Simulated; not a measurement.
# CuI (Marshite, F-43m): phonons and vibrational spectra, part 3 of 3

Wanted: phonon frequencies of CuI (Marshite, F-43m) and what follows from them.

DFT LDA, scalar-relativistic, plane waves, PseudoDojo norm-conserving pseudopotentials.

So far. Step 6 (Relaxing to small forces for the phonons, k-mesh …): The forces vanish by symmetry and the pressure is -0.004 GPa, within the tolerances set. The cell now holds 25.06 Å³/atom. Step 7 (Modes at Γ): Before it was imposed, the acoustic sum rule was missed by 8.8e-4 eV/Å² and the charge sum rule by 5.5e-4 e. Small misses are needed for a sound result but don't prove that mesh and cutoff are converged. The relaxed cell has a = 5.853 Å (conventional setting).

The database entry behind the starting cell differs from later determinations by our own check (about 0.15 % long (mineral sample)), so it need not match the best structure at ambient conditions.

In doubt: a PseudoDojo file used here is known to give poor structures and forces, which bears on pressures, cells, forces and phonons.

### Step 8. Response at finite wavevector

Stability and thermal properties need the whole zone. Linear response on a 2×2×2 q mesh gives force constants as far as a supercell of that size would, and the tensors from the zone-centre run are typed in so that the long-range dipole term is interpolated apart.

input.yaml

```yaml
crystal:
  lattice:
    - [0.0, 2.9262517016, 2.9262517016]
    - [2.9262517016, 0.0, 2.9262517016]
    - [2.9262517016, 2.9262517016, 0.0]
  atoms:
    - { symbol: Cu, position: [0.25, 0.25, 0.25] }
    - { symbol: I, position: [0.0, 0.0, 0.0] }
kpoints:
  mp_grid: { grid: [12, 12, 12] }
hamiltonian:
  xc: lda
  pseudopotentials: { kind: nc, accuracy: standard }
scf:
  occupations: { method: fixed }
output:
  eigenvalues: true
phonons:
  method: dfpt
  qmesh: [2, 2, 2]
  temperatures: { t_max: 1000, t_step: 50 }
  qpath:
    path:
      - [[0.0, 0.0, 0.0], [-0.5, -0.5, 0.0], [-0.375, -0.375, 0.25]]
      - [[-0.375, 0.0, 0.375], [0.0, 0.0, 0.0], [0.0, 0.0, 0.5], [-0.5, -0.25, 0.25], [-0.5, -0.5, 0.0]]
    npoints: 10
  non_analytic_term:
    high_frequency_dielectric_tensor: [[6.9022, 0.0, 0.0], [0.0, 6.9022, 0.0], [0.0, 0.0, 6.9022]]
    born_effective_charges:
      - { species: Cu, tensor: [[0.9568, 0.0, 0.0], [0.0, 0.9568, 0.0], [0.0, 0.0, 0.9568]] }
      - { species: I, tensor: [[-0.9568, 0.0, 0.0], [0.0, -0.9568, 0.0], [0.0, 0.0, -0.9568]] }
    source: "zone-centre run at this cell"
```

Command:

```console
> dft run input.yaml --threads 4 --pin off --max-ram 10240MiB --backend cpu --events-out ev --progress --plain --runs-dir out
```

Output:

```text
Warning: phonons: the dynamical matrix that this run interpolates holds no multipole term above the dipole-dipole one, and a site of this crystal is no centre of inversion, so its interpolated transverse optical and acoustic branches and sound speeds can stay off near Gamma, and the density of states and the thermodynamics with them. What a run solves at a wave vector of phonons.qpoints, Gamma apart, where the deck admits one, is free of this, and under fd what a larger phonons.supercell samples
[...]
Crystal: 2 atoms, lattice volume = 50.115 Å³
Basis set: ecut = 1251.723767 eV, 5029 PW (Γ), exchange–correlation on 96×96×96 points (8 copies of the dense FFT grid, shifted against one another)
Bands: 17, of which v1, the nominal top of the filled ones, is band 13 counted from 1 (12 counted from 0)
Symmetry: 24 space group operations
k-points: 72 of 1728 (time reversal used)
[...]
SCF iter   1: F=—  HF=-5510.125857 eV  |F-HF|=—  |Δ(HF+E_count)|=         —  Δρ=3.62e-2  dr2=6.54e-1  ethr=3.10e-3  ⟨swp⟩=6.0  Hψ=5748  notcnv=0  defer=126
[...]
SCF iter   9: F=-5509.926353 eV  HF=-5509.926353 eV  |F-HF|=7.28e-12  |Δ(HF+E_count)|=  1.46e-11  Δρ=9.52e-8  dr2=3.15e-12  ethr=1.00e-12  ⟨swp⟩=9.1  Hψ=8170  notcnv=0
SCF 1 converged in 9 iterations: F = -5509.926353 eV  dr2 = 3.15e-12
[...]
DFPT response loops at q = (0, 0, 0) (fractional): preconditioner auto → none (the input reference at scf.mixing.eps_inf says where Resta's filter doesn't serve); β = 0.50; Broyden in place of MSR1
[...]
SCF converged after 9 iterations
Free energy (F): -5509.926353 eV
[...]
Internal energy: -5509.926353 eV  (E = F + TS)
E sigma→0 (E₀):  -5509.926353 eV
Fermi energy:    7.941498 eV
[...]
--- Band table (eV; the first three rows and the last of 72) ---
  k-point 0: bands = [... 9 lower, 5.5584, 7.9415, 7.9415, 7.9415, 9.1510, 12.6785, 12.6785, 12.6785]
  k-point 1: bands = [... 9 lower, 5.5542, 7.4875, 7.8703, 7.8703, 9.6019, 12.6116, 12.8007, 12.8007]
  k-point 2: bands = [... 9 lower, 5.5464, 6.8278, 7.6887, 7.6887, 10.1156, 12.7871, 13.0810, 13.0810]
  k-point 71: bands = [... 9 lower, 5.4855, 5.6577, 5.8735, 6.2860, 12.5131, 12.7665, 13.9830, 14.1860]
--- Phonons (Γ-DFPT): 2 representative perturbations + reference (Σ response iterations 5) ---
  ASR residual: 1.498e-5 → 0.000e0 eV/Å²; symmetrization residual: 6.238e-6 eV/Å²
  ASR residual per site (eV/Å²): 1.50e-5 1.13e-5
  Γ frequencies (cm⁻¹): 0.00 0.00 0.00 156.22 156.22 156.22
--- Phonons (arbitrary-q DFPT): 3 irreducible q on the 2×2×2 mesh ---
  q = [0.0000, 0.0000, 0.0000] (star 1, of the zone-centre solve; hermiticity 3.28e-6, symmetrization 3.05e-14): -0.00 0.00 0.00 156.22 156.22 156.22
  q = [0.0000, 0.0000, -0.5000] (star 4, 2 solved perturbations on 476 of 1728 k-point pairs; hermiticity 2.00e-4, symmetrization 2.90e-5, the responses' own estimated error 1.8e-4 eV/Å²): 39.04 39.04 121.62 160.90 161.47 161.47
  q = [0.0000, -0.5000, -0.5000] (star 3, 4 solved perturbations in 886 linear systems a pass and spin channel, the states on 280 of 1728 k-point pairs; hermiticity 1.05e-6, symmetrization 1.38e-7, the responses' own estimated error 1.7e-4 eV/Å²): 54.41 54.41 142.22 143.90 166.37 166.37
  sum rule: each row above includes the acoustic sum rule's correction from the zone centre's row sums; it moved no ω² by more than (0.25 cm⁻¹)²
  mesh force constants: q→R imaginary residual 1.34e-17; ASR residual 1.498e-5 → 0.000e0 eV/Å²; symmetrization residual 3.553e-15 eV/Å²
  interpolated dispersion: 63 rows × 6 modes
  density of states and harmonic sums: on the 18×18×18 q-mesh, interpolated from the force constants of a 2×2×2 supercell (with the dipole–dipole term of supplied tensors)
  largest difference from the sums on the solved wave vectors: F 7.99e-2 eV, S 1.12e-4 and C_V 3.23e-5 eV/K
  zero-point energy: 0.042976 eV/cell   skipped modes (ω ≤ 0): 3   left out of the sums: 8.57e-5 of the cell's modes: C_V's classical limit lies that fraction below 3 k_B per atom; for a crystal, a wire or a layer, F and S can be off by more, and a phonons.interpolated_qmesh denser along its periods is the remedy for the sampling
```

Wall time 2.1 min (4 threads of Arm Neoverse V2, shared host); peak memory 3.4 GiB.

Numbers from this step:

```yaml
sum_rule_residual_before_enforcement: 1.50e-5 eV/Å²
lowest_frequency_on_the_path: 0 cm⁻¹
highest_frequency_on_the_path_or_at_a_solved_wavevector: 172.5 cm⁻¹
mean_frequency: 115.5 cm⁻¹
debye_temperature_second_moment: 235 K
logarithmic_mean_frequency: 100.6 cm⁻¹
lowest_mode_on_the_q_mesh_acoustic_modes_at_gamma_apart: 39.04 cm⁻¹
zero_point_energy_per_atom: 21.49 meV
heat_capacity_at_300_k: 24.20 J/(mol atoms K)
vibrational_entropy_at_300_k: 43.50 J/(mol atoms K)
```

Frequencies (cm⁻¹) solved at each irreducible wavevector; negative means imaginary. Frequencies by wavevector, by row:

| q in reciprocal lattice units | star | mode 1 | mode 2 | mode 3 | mode 4 | mode 5 | mode 6 |
| --- | --- | --- | --- | --- | --- | --- | --- |
| 0 0 0 | 1 | 0 | 0 | 0 | 156.2 | 156.2 | 156.2 |
| 0 0 -0.5 | 4 | 39 | 39 | 121.6 | 160.9 | 161.5 | 161.5 |
| 0 -0.5 -0.5 | 3 | 54.4 | 54.4 | 142.2 | 143.9 | 166.4 | 166.4 |

Interpolated from a 2×2×2 q mesh, rough between the solved points, with the LO-TO term (at Γ the limit along the path; where Γ stands inside the path, tables give the limit on arrival). Phonon branches along the path, in cm⁻¹:

| point | branch 1 | branch 2 | branch 3 | branch 4 | branch 5 | branch 6 |
| --- | --- | --- | --- | --- | --- | --- |
| Γ | 0 | 0 | 0 | 156 | 156 | 166 |
| X | 54 | 54 | 142 | 144 | 166 | 166 |
| U | 51 | 74 | 129 | 142 | 165 | 172 |
| jump to K | 51 | 74 | 129 | 142 | 165 | 172 |
| Γ | 0 | 0 | 0 | 156 | 156 | 166 |
| L | 39 | 39 | 122 | 161 | 162 | 162 |
| W | 65 | 69 | 133 | 134 | 169 | 170 |
| X | 54 | 54 | 142 | 144 | 166 | 166 |

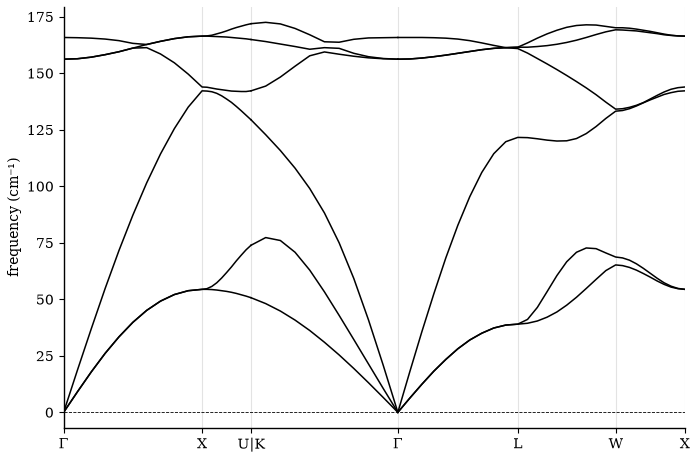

Phonon branches along the path.

The phonon density of states has structure finer than the step of the table below, so its rows give means over 10 cm⁻¹, whole bins alone (the curve runs from 1 to 173 cm⁻¹). Peaks (cm⁻¹: height): 53.0: 0.0625, 119.0: 0.0546, 165.0: 0.243.

Tetrahedra on a 18×18×18 mesh, mean over bins of 2 cm-1. Interpolated from a 2×2×2 q mesh, rough between the solved points. The phonon density of states by wavenumber; means over each step:

| wavenumber (cm⁻¹) | phonon density of states (1/cm⁻¹/cell) |
| --- | --- |
| 10 | 0.00134 |
| 20 | 0.00606 |
| 30 | 0.0170 |
| 40 | 0.0471 |
| 50 | 0.0598 |
| 60 | 0.0390 |
| 70 | 0.0346 |
| 80 | 0.00658 |
| 90 | 0.00676 |
| 100 | 0.0108 |
| 110 | 0.0192 |
| 120 | 0.0357 |
| 130 | 0.0139 |
| 140 | 0.0169 |
| 150 | 0.0394 |
| 160 | 0.146 |

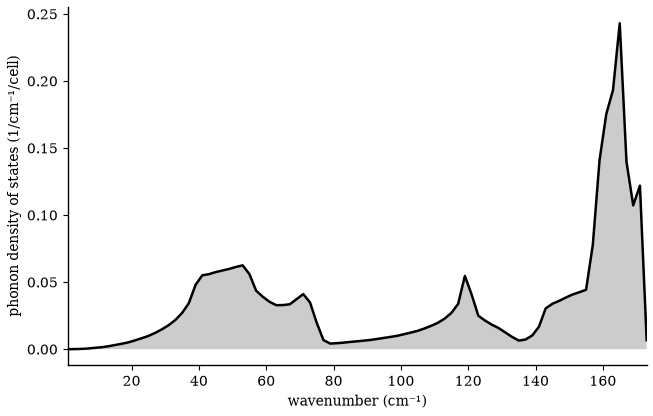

Phonon density of states, plotted against wavenumber.

The partial phonon density of states has structure finer than the step of the table below, so its rows give means over 20 cm⁻¹, whole bins alone (the curve runs from -10 to 188 cm⁻¹). Peaks (cm⁻¹: height): Cu 49.6: 0.0265, 119.2: 0.0229, 163.9: 0.115; I 48.4: 0.0357, 119.2: 0.0206, 163.9: 0.0876.

Phonopy on the run's constants, 17x17x17 mesh, Gaussian sigma 2.0 cm-1. Interpolated from a 2×2×2 q mesh, rough between the solved points. Table of partial phonon density of states by wavenumber; means over each step; values in 1/cm⁻¹/cell:

| wavenumber (cm⁻¹) | Cu | I |
| --- | --- | --- |
| 0 | 9.4e-5 | 1.9e-4 |
| 20 | 0.00247 | 0.00447 |
| 40 | 0.0176 | 0.0259 |
| 60 | 0.0193 | 0.0236 |
| 80 | 0.00634 | 0.00733 |
| 100 | 0.00526 | 0.00609 |
| 120 | 0.0139 | 0.0134 |
| 140 | 0.0105 | 0.0100 |
| 160 | 0.0675 | 0.0521 |

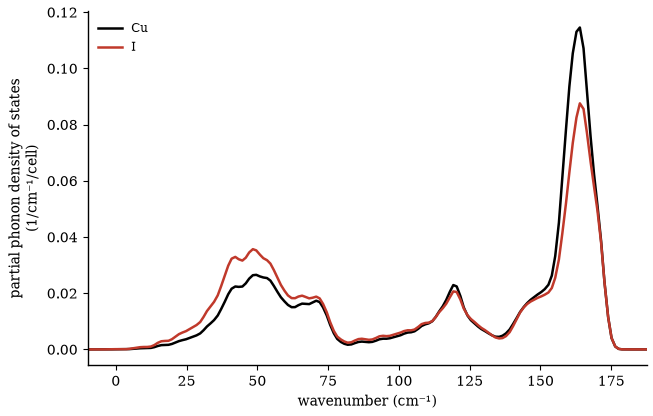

Partial phonon density of states against wavenumber.

Second derivatives of the energy by pair, one row for each kind of neighbour of each atom listed. Each entry sums the pair over the periodic images of the supercell that the q mesh stands for, and in a polar crystal it holds the long-range dipole part too. Force constants by pair, by row:

| atom | neighbour | distance (Å) | third of the trace (eV/Å²) | along the pair's line (eV/Å²) |
| --- | --- | --- | --- | --- |
| Cu1 | itself | 0 | 4.005 | – |
| Cu1 | I | 2.534 | -0.9873 | -2.966 |
| Cu1 | Cu | 4.138 | -0.0299 | -0.2256 |
| Cu1 | I | 4.853 | 0.0373 | 0.0646 |
| Cu1 | Cu | 5.853 | -0.0261 | -0.0261 |
| I2 | itself | 0 | 6.845 | – |
| I2 | Cu | 2.534 | -0.9873 | -2.966 |
| I2 | I | 4.138 | -0.5042 | -1.531 |
| I2 | Cu | 4.853 | 0.0373 | 0.0646 |
| I2 | I | 5.853 | -0.0191 | -0.0191 |

Harmonic thermodynamic functions per atom, from the density of states. Interpolated from a 2×2×2 q mesh, rough between the solved points. Thermodynamic functions, by row:

| T (K) | F_vib (meV/atom) | S (J/mol-atom/K) | C_V (J/mol-atom/K) |
| --- | --- | --- | --- |
| 0 | 21.49 | 0 | 0 |
| 50 | 19.98 | 7.902 | 11.57 |
| 100 | 12.98 | 18.8 | 19.44 |
| 200 | -14.97 | 33.85 | 23.32 |
| 300 | -55.36 | 43.5 | 24.2 |
| 400 | -104.2 | 50.52 | 24.52 |
| 500 | -159.6 | 56.01 | 24.67 |
| 600 | -220 | 60.51 | 24.75 |
| 700 | -284.8 | 64.33 | 24.8 |
| 800 | -353.2 | 67.64 | 24.83 |
| 900 | -424.8 | 70.57 | 24.86 |
| 1000 | -499.4 | 73.19 | 24.87 |

Harmonic mean-square displacement, third of the trace. Interpolated from a 2×2×2 q mesh, rough between the solved points. Mean square displacements, by row:

| T (K) | Cu1 U_eq (Å²) | I2 U_eq (Å²) |
| --- | --- | --- |
| 0 | 0.00293 | 0.00173 |
| 100 | 0.00762 | 0.00526 |
| 300 | 0.02125 | 0.01498 |
| 600 | 0.04219 | 0.02981 |

Symmetry leaves 3 wavevectors to solve. The lowest mode among them, the acoustic zeros apart, lies at q = (0, 0, -0.5) and is real, 39.0 cm⁻¹.

### Step 9. Another isotope

An isotope changes the mass and not the force constants, so no new electronic calculation is needed; the shifts show which modes move this element.

The same force constants with the mass of Cu changed from 63.546 to 64.928 u (phonopy, no LO-TO term). Both lists are sorted by frequency; levels can cross, so a row need not hold one and the same mode. Modes under 3 cm⁻¹ are left out. Isotope shifts, by row:

| q | rank | natural mass (cm⁻¹) | changed mass (cm⁻¹) |
| --- | --- | --- | --- |
| 0 0 0 | 4 | 156.2 | 155.1 |
| 0 0 0 | 5 | 156.2 | 155.1 |
| 0 0 0 | 6 | 156.2 | 155.1 |
| 0 0 -0.5 | 1 | 39.04 | 38.88 |
| 0 0 -0.5 | 2 | 39.04 | 38.88 |
| 0 0 -0.5 | 3 | 121.6 | 120.8 |
| 0 0 -0.5 | 4 | 160.9 | 160.2 |
| 0 0 -0.5 | 5 | 161.5 | 160.4 |
| 0 0 -0.5 | 6 | 161.5 | 160.4 |
| 0 -0.5 -0.5 | 1 | 54.41 | 54.12 |
| 0 -0.5 -0.5 | 2 | 54.41 | 54.12 |
| 0 -0.5 -0.5 | 3 | 142.2 | 140.7 |
| 0 -0.5 -0.5 | 4 | 143.9 | 143.9 |
| 0 -0.5 -0.5 | 5 | 166.4 | 165.4 |
| 0 -0.5 -0.5 | 6 | 166.4 | 165.4 |

A mode of this element alone would shift by -1.07 %. The highest zone-centre frequency without the field goes from 156.2 to 155.1 cm⁻¹ (-0.7 %). The product of the frequency ratios over all optical modes at Γ is 0.979; the product rule, (m/m′)^(3k/2) (M′/M)^(3/2) with k = 1 such atoms and M the mass of the cell, gives 0.979.

### Step 10. Summary of results

```yaml
space_group_after_relaxation_within_0p01_a: F-43m
volume_per_atom: 25.1 Å³
gap_on_the_k_mesh: 1.21 eV
highest_optical_mode_at_the_zone_centre_no_lo_to_term: 156 cm⁻¹
top_of_the_zone_centre_spectrum_with_the_field: 166 cm⁻¹
lowest_optical_zone_centre_mode: 156 cm⁻¹
mean_high_frequency_dielectric_constant: 6.90
mean_static_dielectric_constant: 7.77
largest_born_charge_third_of_the_trace: 0.957 e
lowest_mode_on_the_q_mesh_acoustic_modes_at_gamma_apart: 39.0 cm⁻¹
highest_frequency_on_the_path_or_at_a_solved_wavevector: 172 cm⁻¹
zero_point_energy_per_atom: 21.5 meV
heat_capacity_at_300_k: 24.2 J/(mol atoms K)
vibrational_entropy_at_300_k: 43.5 J/(mol atoms K)
debye_temperature_second_moment: 235 K
imaginary_modes_on_the_2x2x2_q_mesh: none
```

The structure is a minimum as far as tested: no mode is imaginary at the 3 irreducible wavevectors of the 2×2×2 mesh, and the softest away from the acoustic zeros lies at 39 cm⁻¹. Without the field, the optical modes at Γ form one degenerate level at 156 cm⁻¹. The highest mode in this list at Γ, 156.2 cm⁻¹, has its largest share on Cu (67 % of the kinetic energy). With the macroscopic field of the longitudinal modes the top of the zone-centre spectrum lies at 166 cm⁻¹, against 156 cm⁻¹ without it. Lattice motion raises the mean dielectric constant from 6.902 to 7.772. The strongest infrared line is at 156 cm⁻¹. Averaged over orientations, the strongest Raman line at 532 nm and 300 K is at 156 cm⁻¹, among the modes without the field; their longitudinal partners can be Raman active too. The tensors are the static, non-resonant ones, while 532 nm light (2.33 eV) lies above the computed gap. The q mesh stands for a supercell only 8.3 Å across, so branches between the solved wavevectors are rough. Magnetic starts were tried first and their moments did not last, so the runs shown are non-magnetic; if the real compound is magnetic, its cell and modes can differ much. The program warns that the interpolation holds no quadrupole term, so branches close to Γ can be off in this crystal. Spin-orbit coupling is left out, which can matter for the heavy elements here. These are harmonic frequencies at zero temperature: anharmonic shifts, linewidths and thermal expansion are left out.

Computed beside measured:

```
                      quantity  measured  LDA, PseudoDojo NC
        lattice constant a (Å)     6.053      5.853 (-3.3 %)
Raman mode, TO at Gamma (cm⁻¹)     133.3       156 (+17.2 %)
```

Measured values from arxiv:2305.18931 (2023).

**Verdict.** The lattice constant a is off by -3.3 %. The Raman mode is off by +17.2 %: a clear miss. The grades are ours: good and fair within 0.7 and 1.5 % for the lattice constant a and 3 and 7 % for the Raman mode. Zero-point motion and thermal expansion (measured at up to 10 K) are not in the computed lattice constants and Raman mode.

[Logs are printed without paths, hosts, clocks, repeated set-up lines and the standing remarks that a program may print on its own settings, such as how far it seeks lower states.]

[Hosts, paths, dates, database ids (printed as entryN), source tags and the programs' standing remarks are cut or masked in the printed files.]
